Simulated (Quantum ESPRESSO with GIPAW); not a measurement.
# Solid-state NMR of NaHCO2 by GIPAW

Aim: the magnetic shielding of every site in NaHCO2.

Calculated with Quantum ESPRESSO with GIPAW 8.0dev (patched build); DFT, PBEsol, plane-wave PAW (pslibrary 1.0.0 recipes), scalar-relativistic, GIPAW; a patched development version of the program.

### 1. Set-up

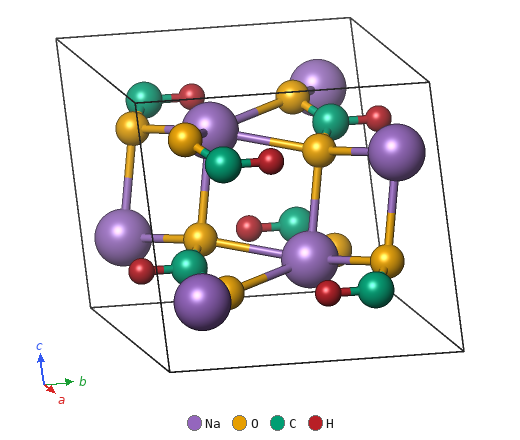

The starting structure, seen slightly off an axis (sodium purple, oxygen orange, carbon teal, hydrogen red). This picture shows the conventional cell, with its axes. Some periodic images of atoms are drawn too.

The cell is a computed entry of the Materials Project; it need not be the form that is stable at ambient conditions.

This structure had its atoms relaxed beforehand (DFT, PBEsol, plane-wave PAW (pslibrary 1.0.0 recipes), Quantum ESPRESSO with GIPAW), starting from the database entry, since shieldings follow bond lengths closely.

### 2. The SCF step

First the ground state. The response equations take the occupied wavefunctions as exact, so conv_thr is set much tighter than for an energy. No empty states are asked for: the response is solved without them. The mesh has a spacing of 0.38 Å⁻¹ at most. The PAW files were made with ld1.x from the pslibrary 1.0.0 recipes, with GIPAW reconstruction switched on.

File run_scf.py:

```python
from ase import Atoms
from ase.calculators.espresso import Espresso, EspressoProfile

atoms = Atoms(
    ['Na', 'Na', 'O', 'O', 'O', 'O', 'C', 'C', 'H', 'H'],
    cell=[
        [3.15126700, -3.45399300, 0.00000000],
        [3.15126700, 3.45399300, 0.00000000],
        [-2.75556000, 0.00000000, 5.59258700],
    ],
    scaled_positions=[
        [0.85943771, 0.14056229, 0.25000000],
        [0.14056229, 0.85943771, 0.75000000],
        [0.04572289, 0.67372259, 0.31547518],
        [0.32627741, 0.95427711, 0.18452482],
        [0.67372259, 0.04572289, 0.81547518],
        [0.95427711, 0.32627741, 0.68452482],
        [0.27004900, 0.72995100, 0.25000000],
        [0.72995100, 0.27004900, 0.75000000],
        [0.43187806, 0.56812194, 0.25000000],
        [0.56812194, 0.43187806, 0.75000000],
    ],
    pbc=True,
)
atoms.calc = Espresso(
    profile=EspressoProfile(command='mpirun -np 4 pw.x -nk 4', pseudo_dir='./'),
    pseudopotentials={
        'Na': 'Na.pbesol-spn-kjpaw_psl.1.0.0-gipaw.UPF',
        'O': 'O.pbesol-n-kjpaw_psl.1.0.0-gipaw.UPF',
        'C': 'C.pbesol-n-kjpaw_psl.1.0.0-gipaw.UPF',
        'H': 'H.pbesol-kjpaw_psl.1.0.0-gipaw.UPF',
    },
    input_data={
        'control': {'calculation': 'scf', 'prefix': 'x', 'outdir': './tmp/'},
        'system': {'ecutwfc': 75, 'ecutrho': 450, 'nbnd': 26},
        'electrons': {'conv_thr': 1.0e-10, 'mixing_beta': 0.7, 'electron_maxstep': 100},
    },
    kpts=(4, 4, 3),
    koffset=(0, 0, 0),
)
print('energy', atoms.get_potential_energy(), 'eV')
```

ASE writes espresso.pwi from it and starts pw.x, whose log goes to espresso.pwo.

File espresso.pwi:

```
&CONTROL
   calculation      = 'scf'
   outdir           = './tmp/'
   prefix           = 'x'
   pseudo_dir       = './'
/
&SYSTEM
   nbnd             = 26
   ecutwfc          = 75
   ecutrho          = 450
   ntyp             = 4
   nat              = 10
   ibrav            = 0
/
&ELECTRONS
   electron_maxstep = 100
   conv_thr         = 1e-10
   mixing_beta      = 0.7
/
&IONS
/
&CELL
/
&FCP
/
&RISM
/
ATOMIC_SPECIES
Na 22.98976928 Na.pbesol-spn-kjpaw_psl.1.0.0-gipaw.UPF
O 15.999 O.pbesol-n-kjpaw_psl.1.0.0-gipaw.UPF
C 12.011 C.pbesol-n-kjpaw_psl.1.0.0-gipaw.UPF
H 1.008 H.pbesol-kjpaw_psl.1.0.0-gipaw.UPF

K_POINTS automatic
4 4 3  0 0 0

CELL_PARAMETERS angstrom
3.15126700000000 -3.45399300000000 0.00000000000000
3.15126700000000 3.45399300000000 0.00000000000000
-2.75556000000000 0.00000000000000 5.59258700000000

ATOMIC_POSITIONS angstrom
Na 2.4623770000 -2.4829906686 1.3981467500  
Na 1.0845970000 2.4829906686 4.1944402500  
O 1.3978540124 2.1691065678 1.7643223905  
O 3.5268999876 2.1691065678 1.0319711095  
O 0.0200740124 -2.1691065678 4.5606158905  
O 2.1491199876 -2.1691065678 3.8282646095  
C 2.4623770000 1.5884982887 1.3981467500  
C 1.0845970000 -1.5884982887 4.1944402500  
H 2.4623770000 0.4705854078 1.3981467500  
H 1.0845970000 -0.4705854078 4.1944402500
```

Launch:

```
python run_scf.py
```

The program printed:

```text
Warning: card &CELL ignored
Warning: card &FCP ignored
Warning: card &RISM ignored

     using ibrav=0 with symmetry is DISCOURAGED, use correct ibrav instead

     bravais-lattice index     =            0
     lattice parameter (alat)  =       8.8355  a.u.
     unit-cell volume          =     821.5727 (a.u.)^3
     number of atoms/cell      =           10
     number of atomic types    =            4
     number of electrons       =        52.00
     number of Kohn-Sham states=           26
     kinetic-energy cutoff     =      75.0000  Ry
     charge density cutoff     =     450.0000  Ry
     scf convergence threshold =      1.0E-10
     mixing beta               =       0.7000
     number of iterations used =            8  plain     mixing
     Exchange-correlation= SLA-PW-PSX-PSC
                           (   1   4  10   8   0   0   0)
[...]
Na                9.00    22.98977     Na( 1.00)
     O                 6.00    15.99900     O ( 1.00)
     C                 4.00    12.01100     C ( 1.00)
     H                 1.00     1.00800     H ( 1.00)

      4 Sym. Ops., with inversion, found ( 2 have fractional translation)
[...]
number of k points=    17
[...]
Dense  grid:   132371 G-vectors     FFT dimensions: (  60,  60,  80)

     Smooth grid:    72127 G-vectors     FFT dimensions: (  50,  50,  72)

     Initial potential from superposition of free atoms

     starting charge      51.9870, renormalised to      52.0000
     Starting wfcs are   36 randomized atomic wfcs

     Self-consistent Calculation

     iteration #  1     ecut=    75.00 Ry     beta= 0.70
     Davidson diagonalization with overlap
     ethr =  1.00E-02,  avg # of iterations =  2.0

     total energy              =    -419.66817440 Ry
     estimated scf accuracy    <       1.26565051 Ry

     iteration #  2     ecut=    75.00 Ry     beta= 0.70
     Davidson diagonalization with overlap
     ethr =  2.43E-03,  avg # of iterations =  7.4

     total energy              =    -420.29420476 Ry
     estimated scf accuracy    <       1.14873857 Ry

     iteration #  3     ecut=    75.00 Ry     beta= 0.70
     Davidson diagonalization with overlap
     ethr =  2.21E-03,  avg # of iterations =  1.8

     total energy              =    -420.13800804 Ry
     estimated scf accuracy    <       0.28445091 Ry

[...]
c_bands:  1 eigenvalues not converged
     c_bands:  3 eigenvalues not converged
     c_bands:  3 eigenvalues not converged
     c_bands:  2 eigenvalues not converged
     c_bands:  2 eigenvalues not converged
     c_bands: 26 eigenvalues not converged on the other pools
[...]
total energy              =    -420.45561980 Ry
[...]
iteration # 30     ecut=    75.00 Ry     beta= 0.70
     Davidson diagonalization with overlap
     ethr =  2.63E-13,  avg # of iterations = 10.2

     total energy              =    -420.45561980 Ry
     estimated scf accuracy    <          1.7E-10 Ry

     iteration # 31     ecut=    75.00 Ry     beta= 0.70
     Davidson diagonalization with overlap
     ethr =  2.63E-13,  avg # of iterations =  3.9

     End of self-consistent calculation
     [one-electron energies left out]

!    total energy              =    -420.45561980 Ry
     total all-electron energy =     -1402.729045 Ry
     estimated scf accuracy    <          2.3E-11 Ry

     The total energy is the sum of the following terms:
     one-electron contribution =    -246.04912378 Ry
     hartree contribution      =     144.61024765 Ry
     xc contribution           =     -68.80300947 Ry
     ewald contribution        =    -173.21738488 Ry
     one-center paw contrib.   =     -76.99634932 Ry

     convergence has been achieved in  31 iterations
[...]
JOB DONE.
```

The job ended after 2.2 min (4 MPI ranks of Arm Neoverse V1, shared host; peak memory 0.7 GiB).

It converged in 31 cycles to an estimated accuracy of 2e-11 Ry, on 17 irreducible k-points.

[end of part 1 of 2]

[Banner, clock, file and message-heading lines were taken out of the pw.x and gipaw.x logs.]

[Logs are printed without paths, hosts, clocks, repeated set-up lines and the standing remarks that a program may print on its own settings, such as how far it seeks lower states.]

[Hosts, paths, dates, database ids (printed as entryN), source tags and the programs' standing remarks are cut or masked in the printed files.]

[Where no reference line passes its bar on scatter, no shift is given, so a measured shift of this compound may stand uncompared.]
